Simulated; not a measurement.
**Mn3ZnC: which magnetic order is lowest**

A self-consistent run ends on one state, which hangs on the start. Several orders of Mn3ZnC are therefore started and their energies compared.

Method: PBEsol; plane-wave spin-polarised DFT, collinear, PAW, self-consistent single point; PAW set soft_1.

## Step 1: Starting point

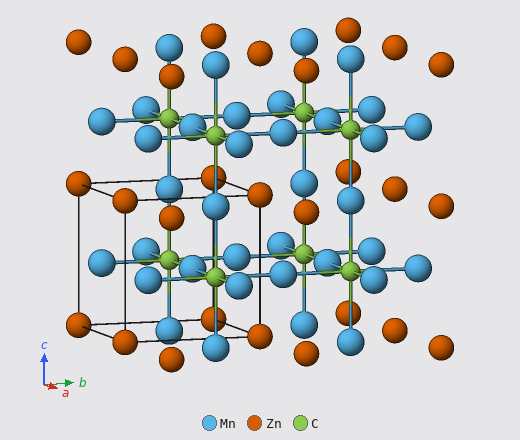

Start, viewed slightly off an axis; manganese blue, zinc orange, carbon green. 2×2×2 cells are drawn. Some periodic images of atoms are drawn too.

## Step 2: Order 1, typed as ferro +++

A self-consistent run from these starting moments shows which magnetic state they lead to.

All moments start parallel, the simplest order.

input.yaml reads:

```yaml
crystal:
  lattice:
    - [3.875537, 0.0, 0.0]
    - [0.0, 3.875537, 0.0]
    - [0.0, 0.0, 3.875537]
  atoms:
    - { symbol: Mn, position: [0.0, 0.5, 0.5], spin: 3.5 }
    - { symbol: Mn, position: [0.5, 0.5, 0.0], spin: 3.5 }
    - { symbol: Mn, position: [0.5, 0.0, 0.5], spin: 3.5 }
    - { symbol: Zn, position: [0.0, 0.0, 0.0] }
    - { symbol: C, position: [0.5, 0.5, 0.5] }
magnetization:
  spin_polarized: true
kpoints:
  mp_grid: { grid: [10, 10, 10] }
hamiltonian:
  xc: pbesol
  pseudopotentials: { kind: paw, paw: { folder: soft_1 }, xc_functional: pbe }
scf:
  occupations: { method: fermi_dirac, width: 0.1 }
  lower_state_search: "off"
checkpoint:
  write: ground.run
  compress: false
  write_wavefunctions: false
  write_every: 100000
output:
  write_density: true
  write_potential: true
  elf: true
  volumetric_format: npy
```

The run is started by

```console
$ dft run input.yaml --threads 4 --pin off --max-ram 8192MiB --backend cpu --events-out ev --progress --plain --runs-dir out
```

Numbers of over 12 decimals in the logs are rounded to 6 here.

The program printed:

```text
Engine: dft, aarch64-unknown-linux-gnu
Pseudopotentials: kind: paw
Pseudopotential: Mn, paw, valence charge 15, recommended cutoff 420 eV (normal), soft_1/Mn.paw
Pseudopotential: Zn, paw, valence charge 12, recommended cutoff 420 eV (normal), soft_1/Zn.paw
Pseudopotential: C, paw, valence charge 4, recommended cutoff 420 eV (normal), soft_1/C.paw
Functional definition: PBEsol
  exchange = pbesol_x
  correlation = pbesol_c
Crystal: 5 atoms, lattice volume = 58.210 Å³
Basis set: ecut = 420 eV, 1141 PW (Γ)
Bands: 43, of which v1, the nominal top of the filled ones, is band 31 counted from 1 (30 counted from 0)
Symmetry: 48 space group operations
Space group: Pm-3m (ITA 221), of the structure as read, at distance tolerance 3.9e-5 Å
Magnetic group: BNS 221.92 (UNI 1594), of the structure as read, at distance tolerance 3.9e-5 Å
k-points: 56 of 1000
Non-local potential: Mn, projectors of the file, l = 0: 3, l = 1: 2, l = 2: 3, l = 3: 1
Non-local potential: Zn, projectors of the file, l = 0: 2, l = 1: 2, l = 2: 3, l = 3: 1
Non-local potential: C, projectors of the file, l = 0: 2, l = 1: 2, l = 2: 1
PAW form: soft (Blöchl's): semilocal exchange-correlation on the pseudo side does not see the compensation charge
PAW frozen core: Mn, regenerated for the run's functional, and the local potential with it (the file was generated under x = pbe(κ = 0.804, μ = 0.219515), c = pbe(β = 0.066725))
PAW frozen core: Zn, regenerated for the run's functional, and the local potential with it (the file was generated under x = pbe(κ = 0.804, μ = 0.219515), c = pbe(β = 0.066725))
PAW frozen core: C, regenerated for the run's functional, and the local potential with it (the file was generated under x = pbe(κ = 0.804, μ = 0.219515), c = pbe(β = 0.066725))
PAW one-centre angular grid: Mn, 590 points (default); XC on 64 Gauss nodes
PAW one-centre angular grid: Zn, 590 points (default); XC on 64 Gauss nodes
PAW one-centre angular grid: C, 110 points (default); XC on 64 Gauss nodes
Initial density: superposition of atomic densities (chi_scale 0.1, normalization cell, long waves kept (reshape's long-wave potential 0.01 eV rms))
Starting moments: Σ|m| = 10.5 μB on 3 of 5 sites
Initial wavefunctions: pseudopotential atomic-orbital guess
Functional: x = pbesol(κ = 0.804, μ = 0.123457), c = pbesol(β = 0.046)
SCF iter   1: F=—  HF=-15134.877522 eV  |F-HF|=—  |Δ(HF+E_count)|=         —  Δρ=6.34e-2 (↑4.08e-2 ↓6.34e-2)  dr2=6.39e0  dr2_m=6.67e-1  M=8.417 μB ∫|m|=8.947 μB  β_m=0.30  ethr=3.10e-3  ⟨swp⟩=6.3  Hψ=18132  notcnv=0  defer=4
preconditioner: auto → Kerker (q_TF=auto, 2.750 Å⁻¹)  [metal: Δε(μ)=0.004 eV  Ē_g=8.308 eV  σ=0.100 eV  W_gap=0.01  n_scr=18 (ndim 8)  ℏωp=29.6 eV  f_vac=0.000  D(μ)=4.33/eV (n_scr^D=56)]
spin=Collinear: Kerker preconditioning applied to the charge; magnetization (m = ρ↑ − ρ↓) channel mixes plain (no charge-response kernel on spin).
SCF iter   2: F=—  HF=-15134.179516 eV  |F-HF|=—  |Δ(HF+E_count)|=   6.98e-1  Δρ=4.87e-2 (↑3.60e-2 ↓4.87e-2)  dr2=2.33e0  dr2_m=7.60e-1  M=8.157 μB ∫|m|=8.797 μB  β_m=0.30  ethr=3.10e-3  ⟨swp⟩=2.0  Hψ=8587  notcnv=0  defer=261
Mixer restart at iter 2: flushing history
spin-set hold released at iteration 2 (the charge has settled, or the pull on large starting moments outlasts its swing): the magnetisation degrees of freedom join the quasi-Newton model from the next iteration; the mixer history was flushed
SCF iter   3: F=—  HF=-15134.034189 eV  |F-HF|=—  |Δ(HF+E_count)|=   1.45e-1  Δρ=4.17e-2 (↑3.23e-2 ↓4.17e-2)  dr2=1.19e0  dr2_m=6.36e-1  M=7.813 μB ∫|m|=8.527 μB  β_m=0.48  ethr=3.10e-3  ⟨swp⟩=1.7  Hψ=5879  notcnv=0  defer=260
SCF iter   4: F=—  HF=-15133.991041 eV  |F-HF|=—  |Δ(HF+E_count)|=   4.31e-2  Δρ=1.64e-2 (↑1.64e-2 ↓1.34e-2)  dr2=1.27e-1  dr2_m=1.07e-1  M=7.098 μB ∫|m|=7.883 μB  β_m=0.68  ethr=1.96e-3  ⟨swp⟩=2.3  Hψ=6939  notcnv=0  defer=260
SCF iter   5: F=—  HF=-15133.997788 eV  |F-HF|=—  |Δ(HF+E_count)|=   6.75e-3  Δρ=5.26e-3 (↑4.04e-3 ↓5.26e-3)  dr2=2.06e-2  dr2_m=1.48e-3  M=6.806 μB ∫|m|=7.555 μB  β_m=0.64  ethr=2.09e-4  ⟨swp⟩=2.1  Hψ=8810  notcnv=0  defer=258
SCF iter   6: F=—  HF=-15133.992281 eV  |F-HF|=—  |Δ(HF+E_count)|=   5.51e-3  Δρ=3.48e-3 (↑3.48e-3 ↓9.13e-4)  dr2=4.41e-3  dr2_m=2.05e-3  M=6.787 μB ∫|m|=7.518 μB  β_m=0.74  ethr=3.37e-5  ⟨swp⟩=2.0  Hψ=8192  notcnv=0  defer=269
SCF iter   7: F=—  HF=-15133.991774 eV  |F-HF|=—  |Δ(HF+E_count)|=   5.07e-4  Δρ=9.53e-4 (↑5.47e-4 ↓9.53e-4)  dr2=3.60e-4  dr2_m=1.89e-4  M=6.765 μB ∫|m|=7.475 μB  β_m=0.85  ethr=7.23e-6  ⟨swp⟩=2.1  Hψ=7118  notcnv=0  defer=269
SCF iter   8: F=—  HF=-15133.991909 eV  |F-HF|=—  |Δ(HF+E_count)|=   1.35e-4  Δρ=9.16e-4 (↑9.16e-4 ↓3.66e-4)  dr2=1.90e-4  dr2_m=1.93e-4  M=6.753 μB ∫|m|=7.458 μB  β_m=0.74  ethr=5.89e-7  ⟨swp⟩=2.0  Hψ=6611  notcnv=0  defer=269
SCF iter   9: F=—  HF=-15133.991876 eV  |F-HF|=—  |Δ(HF+E_count)|=   3.38e-5  Δρ=3.36e-4 (↑2.68e-4 ↓3.36e-4)  dr2=2.56e-5  dr2_m=3.74e-5  M=6.748 μB ∫|m|=7.451 μB  β_m=0.87  ethr=3.11e-7  ⟨swp⟩=2.0  Hψ=7111  notcnv=0  defer=269
SCF iter  10: F=—  HF=-15133.991898 eV  |F-HF|=—  |Δ(HF+E_count)|=   2.24e-5  Δρ=2.11e-4 (↑2.11e-4 ↓3.63e-5)  dr2=2.65e-5  dr2_m=5.19e-6  M=6.737 μB ∫|m|=7.436 μB  β_m=0.94  ethr=4.20e-8  ⟨swp⟩=2.0  Hψ=6543  notcnv=0  defer=269
SCF iter  11: F=—  HF=-15133.991896 eV  |F-HF|=—  |Δ(HF+E_count)|=   2.30e-6  Δρ=3.68e-5 (↑3.68e-5 ↓2.15e-5)  dr2=1.91e-6  dr2_m=1.13e-7  M=6.735 μB ∫|m|=7.433 μB  β_m=0.96  ethr=4.20e-8  ⟨swp⟩=2.1  Hψ=5857  notcnv=0  defer=269
SCF iter  12: F=—  HF=-15133.991895 eV  |F-HF|=—  |Δ(HF+E_count)|=   3.42e-7  Δρ=1.08e-5 (↑9.15e-6 ↓1.08e-5)  dr2=2.03e-7  dr2_m=1.81e-9  M=6.735 μB ∫|m|=7.433 μB  β_m=0.98  ethr=3.13e-9  ⟨swp⟩=2.0  Hψ=5246  notcnv=0  defer=269
SCF iter  13: F=-15133.991895 eV  HF=-15133.991895 eV  |F-HF|=1.26e-9  |Δ(HF+E_count)|=   6.44e-8  Δρ=2.48e-6 (↑2.48e-6 ↓1.96e-6)  dr2=2.83e-9  dr2_m=1.30e-9  M=6.735 μB ∫|m|=7.433 μB  ethr=1.64e-10  ⟨swp⟩=9.2  Hψ=12805  notcnv=0
SCF 1 converged in 13 iterations: F = -15133.991895 eV  dr2 = 2.83e-9
  greatest PAW one-centre occupation: 1.001 electrons in one spin orbital (limit 2), on the Mn atom at site 2 (counted from 0), in its partial waves of l = 1
SCF converged after 13 iterations
Magnetization: 6.7351 μB (33.8676 up, 27.1324 down)
Absolute magnetization: 7.4430 μB (∫|ρ↑−ρ↓|, with the PAW one-centre terms)
Spin contamination: 0.1314 ħ² per cell (⟨S²⟩ above its minimum at these occupations)
Per-site moments (μB) at R_I (Å): [(2.017895, 0.79932950625), (2.017895, 0.79932950625), (2.017895, 0.79932950625), (-0.067760, 1.130423), (-0.161733, 0.79932950625)]
Free energy (F): -15133.991895 eV
Harris-Foulkes:  -15133.991895 eV  (|F-HF|=1.26e-9)
Internal energy: -15133.868435 eV  (E = F + TS)
E sigma→0 (E₀):  -15133.930165 eV
Entropy (-TS):   -0.123460 eV (-24.692 meV/atom)
Fermi energy:    14.932550 eV
--- Per-component energies (eV) ---
  E_band       = -582.058382
  E_kinetic    = 1191.817505
  E_local      = -8025.697742  (includes V_loc(G=0)·N_el)
  E_nonlocal   = 2218.414354
  E_hartree    = 3015.894078
  E_xc         = -451.609202
  E_vxc        = -529.287126  (∫ρ·V_xc dr)
  E_paw        = -5845.819759  (= ΣΔE_a)
  E_vpaw       = -1469.097377  (= ΣTr[D̂ρ^β])
  E_aug_tail   = 0.000093  (compensation charges beyond the density's cutoff)
  E_ewald      = -7238.195171
  E_core_change = 1.327408  (= ΣΔE_core)
  E_smearing   = -0.123460  (= −TS)
  E_closure    = 0.000000  (closes the sum)
  Σ components = -15133.991895   (vs F -15133.991895, Δ=0.00e0)
--- Band table (eV; the first three rows and the last of 112) ---
  k-point 0 ↑: bands = [... 27 lower, 13.7655, 13.7655, 13.7655, 13.8554, 13.8554, 14.8334, 14.9870, 14.9870, ... 8 higher]
  k-point 1 ↑: bands = [... 27 lower, 13.7441, 13.7686, 13.7686, 13.8549, 13.9522, 14.7862, 14.9871, 15.0583, ... 8 higher]
  k-point 2 ↑: bands = [... 27 lower, 13.6870, 13.7635, 13.7635, 13.8524, 13.8878, 14.6492, 14.9874, 15.2660, ... 8 higher]
  k-point 55 ↓: bands = [... 27 lower, 14.8847, 14.9266, 14.9266, 14.9266, 16.6068, 16.6068, 17.1032, 17.1032, ... 8 higher]
```

Wall time 6.3 s (4 threads of Arm Neoverse V1, shared host); peak memory 0.49 GiB; 24 s of CPU time.

Reading the cycles: dr2 is the Hartree energy of the density residual (eV), the measure of convergence; HF is the Harris–Foulkes estimate of the energy, which meets the free energy F at convergence.

Site moment by atom:

```
atom  site moment (μB)
 Mn1              2.02
 Mn2              2.02
 Mn3              2.02
 Zn4             -0.07
  C5             -0.16
```

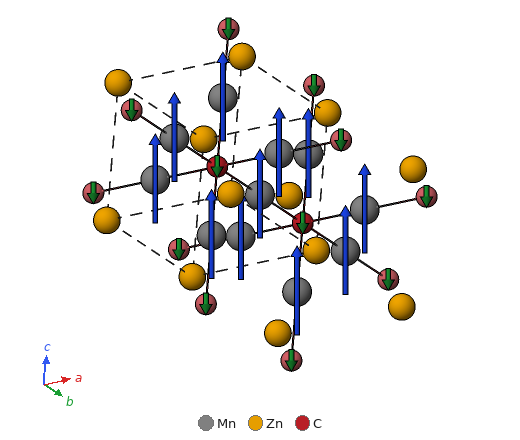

Site moment as arrows, the longest 2.02 μB. Up and down stand for the sign. Arrows give size and sign along the axis of quantisation, drawn up and down the page. Each arrow also spans its atom, so small moments look longer than they are. The two directions have two colours. 1×2×1 cells are drawn. Some periodic images of atoms are drawn too.

The run ends ferromagnetic, with moments up to 2.02 μB.

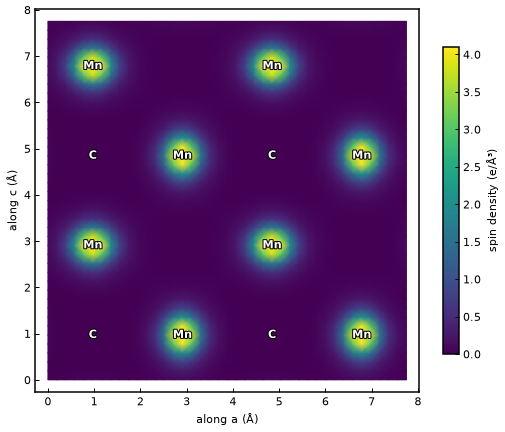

Spin density in the ac plane at fractional y = 0.500, with atoms of Mn and C within 0.2 Å of it. The map starts off the cell's origin, so that atoms lie inside it.

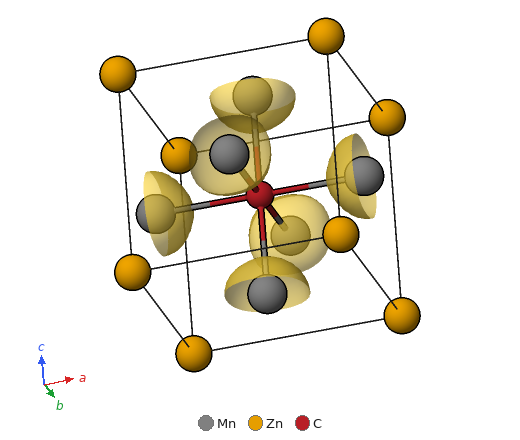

Surface of spin density = 0.33 e/Å³, which holds about 70 % of the integral of its size.

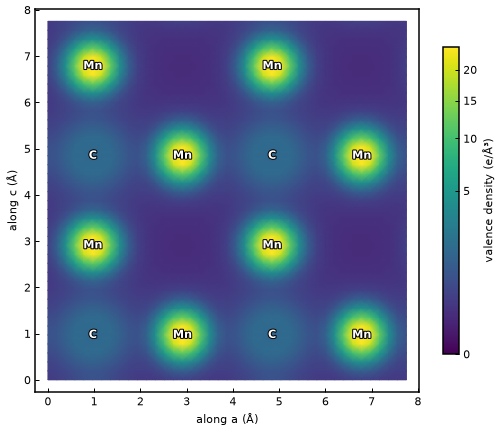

Valence density in the ac plane at fractional y = 0.500, with atoms of Mn and C within 0.2 Å of it. It is the smooth field of the valence electrons, not physical close to the nuclei. The map starts off the cell's origin, so that atoms lie inside it. The colour scale is stretched toward low values.

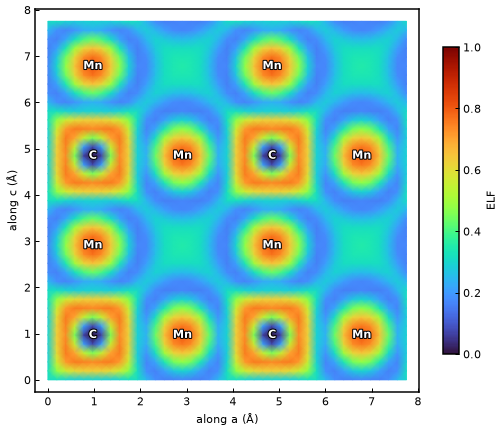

ELF in the ac plane at fractional y = 0.500, with atoms of Mn and C within 0.2 Å of it. It is the smooth field of the valence electrons, not physical close to the nuclei. The map starts off the cell's origin, so that atoms lie inside it.

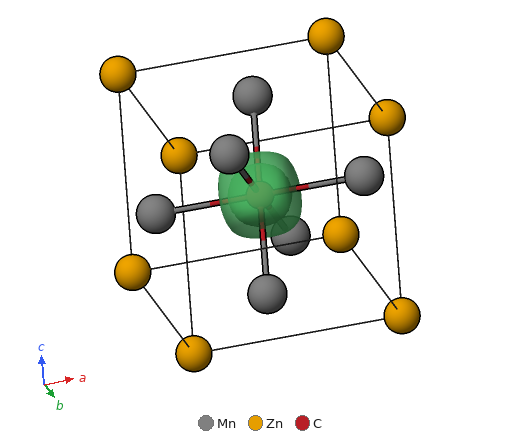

Surface of ELF = 0.72.

## Step 3: Order 2, typed as ferri ++−

Opposed moments come next; the k mesh has the same density, so that energies compare.

input.yaml, the sections that differ from step 2:

```yaml
crystal:
  lattice:
    - [3.875537, 0.0, 0.0]
    - [0.0, 3.875537, 0.0]
    - [0.0, 0.0, 3.875537]
  atoms:
    - { symbol: Mn, position: [0.0, 0.5, 0.5], spin: 3.5 }
    - { symbol: Mn, position: [0.5, 0.5, 0.0], spin: 3.5 }
    - { symbol: Mn, position: [0.5, 0.0, 0.5], spin: -3.5 }
    - { symbol: Zn, position: [0.0, 0.0, 0.0] }
    - { symbol: C, position: [0.5, 0.5, 0.5] }
# magnetization, kpoints, hamiltonian, scf, checkpoint: as in step 2
# output: removed
```

The program printed:

```text
[...]
Crystal: 5 atoms, lattice volume = 58.210 Å³
Basis set: ecut = 420 eV, 1141 PW (Γ)
Bands: 43, of which v1, the nominal top of the filled ones, is band 31 counted from 1 (30 counted from 0)
Symmetry: 16 space group operations
[...]
k-points: 126 of 1000
[...]
Starting moments: Σ|m| = 10.5 μB on 3 of 5 sites
[...]
SCF iter   1: F=—  HF=-15134.879022 eV  |F-HF|=—  |Δ(HF+E_count)|=         —  Δρ=5.88e-2 (↑4.77e-2 ↓5.88e-2)  dr2=7.63e0  dr2_m=5.69e-1  M=2.823 μB ∫|m|=8.995 μB  β_m=0.30  ethr=3.10e-3  ⟨swp⟩=5.7  Hψ=40594  notcnv=0  defer=28
[...]
SCF iter  18: F=-15133.810905 eV  HF=-15133.810905 eV  |F-HF|=3.48e-8  |Δ(HF+E_count)|=   4.72e-7  Δρ=9.29e-6 (↑6.81e-6 ↓9.29e-6)  dr2=5.45e-8  dr2_m=6.01e-9  M=0.993 μB ∫|m|=6.201 μB  ethr=1.64e-10  ⟨swp⟩=2.0  Hψ=30366  notcnv=0
SCF 1 converged in 18 iterations: F = -15133.810905 eV  dr2 = 5.45e-8
[...]
SCF converged after 18 iterations
Magnetization: 0.9934 μB (30.9967 up, 30.0033 down)
Absolute magnetization: 6.2132 μB (∫|ρ↑−ρ↓|, with the PAW one-centre terms)
[...]
Per-site moments (μB) at R_I (Å): [(1.495526, 0.79932950625), (1.495526, 0.79932950625), (-2.068516, 0.79932950625), (-0.019533, 1.130423), (-0.027532, 0.79932950625)]
Free energy (F): -15133.810905 eV
[...]
Internal energy: -15133.643275 eV  (E = F + TS)
E sigma→0 (E₀):  -15133.727090 eV
Entropy (-TS):   -0.167630 eV (-33.526 meV/atom)
Fermi energy:    14.862790 eV
[...]
```

Run time: 15 s. Hardware: 4 threads; peak memory 0.68 GiB; 58 s of CPU time.

Site moment by atom:

```
atom  site moment (μB)
 Mn1              1.50
 Mn2              1.50
 Mn3             -2.07
 Zn4             -0.02
  C5             -0.03
```

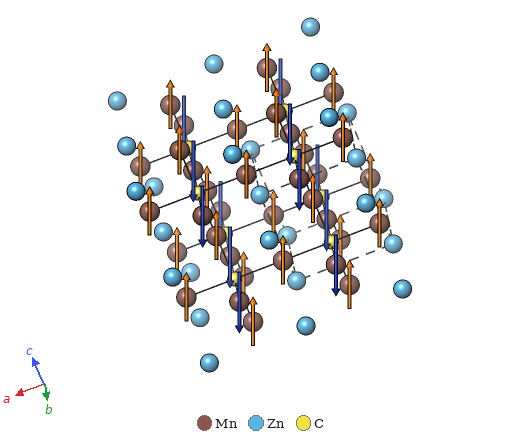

Site moment as arrows, the longest 2.07 μB. Up and down stand for the sign. Arrows give size and sign along the axis of quantisation, drawn up and down the page. The two directions have two colours. 2×2×2 cells are drawn. Some periodic images of atoms are drawn too.

The run ends ferrimagnetic, with moments up to 2.07 μB, 36.2 meV an atom above the first run in free energy.

## Step 4: Order 3, typed as antiferro q=(0,0,1/2) +−+−−+

Wavevectors q are in fractions of the reciprocal vectors of the first cell as typed.

The cell is doubled to 10 atoms to hold this order.

input.yaml, the sections that differ from step 3:

```yaml
crystal:
  lattice:
    - [3.875537, 0.0, 0.0]
    - [0.0, 3.875537, 0.0]
    - [0.0, 0.0, 7.751074]
  atoms:
    - { symbol: Mn, position: [0.0, 0.5, 0.25], spin: 3.5 }
    - { symbol: Mn, position: [0.0, 0.5, 0.75], spin: -3.5 }
    - { symbol: Mn, position: [0.5, 0.5, 0.0], spin: 3.5 }
    - { symbol: Mn, position: [0.5, 0.5, 0.5], spin: -3.5 }
    - { symbol: Mn, position: [0.5, 0.0, 0.25], spin: -3.5 }
    - { symbol: Mn, position: [0.5, 0.0, 0.75], spin: 3.5 }
    - { symbol: Zn, position: [0.0, 0.0, 0.0] }
    - { symbol: Zn, position: [0.0, 0.0, 0.5] }
    - { symbol: C, position: [0.5, 0.5, 0.25] }
    - { symbol: C, position: [0.5, 0.5, 0.75] }
kpoints:
  mp_grid: { grid: [10, 10, 5] }
# magnetization, hamiltonian, scf, checkpoint: as in step 3
```

The program printed:

```text
[...]
Crystal: 10 atoms, lattice volume = 116.419 Å³
Basis set: ecut = 420 eV, 2281 PW (Γ)
Bands: 86, of which v1, the nominal top of the filled ones, is band 61 counted from 1 (60 counted from 0)
Symmetry: 8 space group operations
[...]
k-points: 63 of 500 (time reversal used)
[...]
Starting moments: Σ|m| = 21 μB on 6 of 10 sites
[...]
Free energy (F): -30267.758747 eV
[...]
Internal energy: -30267.475043 eV  (E = F + TS)
E sigma→0 (E₀):  -30267.616895 eV
Entropy (-TS):   -0.283704 eV (-28.370 meV/atom)
Fermi energy:    14.894475 eV
[...]
[key lines of the parts left out:]
SCF converged after 19 iterations
Magnetization: 0.0000 μB (61.0000 up, 61.0000 down)
```

Elapsed: 33 s, on 4 threads; peak memory 0.99 GiB.

Site moment by atom:

```
atom  site moment (μB)
 Mn1              2.03
 Mn2             -2.03
 Mn3              1.59
 Mn4             -1.59
 Mn5             -2.03
 Mn6              2.03
 Zn7             -0.02
 Zn8              0.02
  C9              0.00
 C10              0.00
```

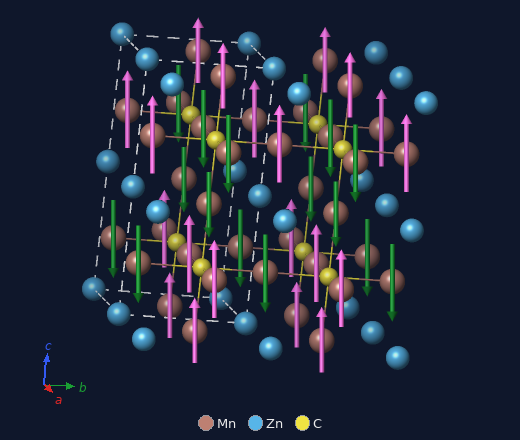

Site moment as arrows, the longest 2.03 μB. Up and down stand for the sign. Arrows give size and sign along the axis of quantisation, drawn up and down the page. The two directions have two colours. 2×2×1 cells are drawn. Some periodic images of atoms are drawn too.

The run ends antiferromagnetic, with moments up to 2.03 μB, 22.5 meV an atom above the first run in free energy.

(Continued in part 2 of 2.)

[Logs and program files are shortened in this print: banners, set-up blocks, solver, clock and traceback lines can be left out without a mark of their own.]

[Logs are printed without paths, hosts, clocks, repeated set-up lines and the standing remarks that a program may print on its own settings, such as how far it seeks lower states.]

[Hosts, paths, dates, database ids (printed as entryN), source tags and the programs' standing remarks are cut or masked in the printed files.]

[Where a cell is said to come from a database of computed structures, the database is the Materials Project.]
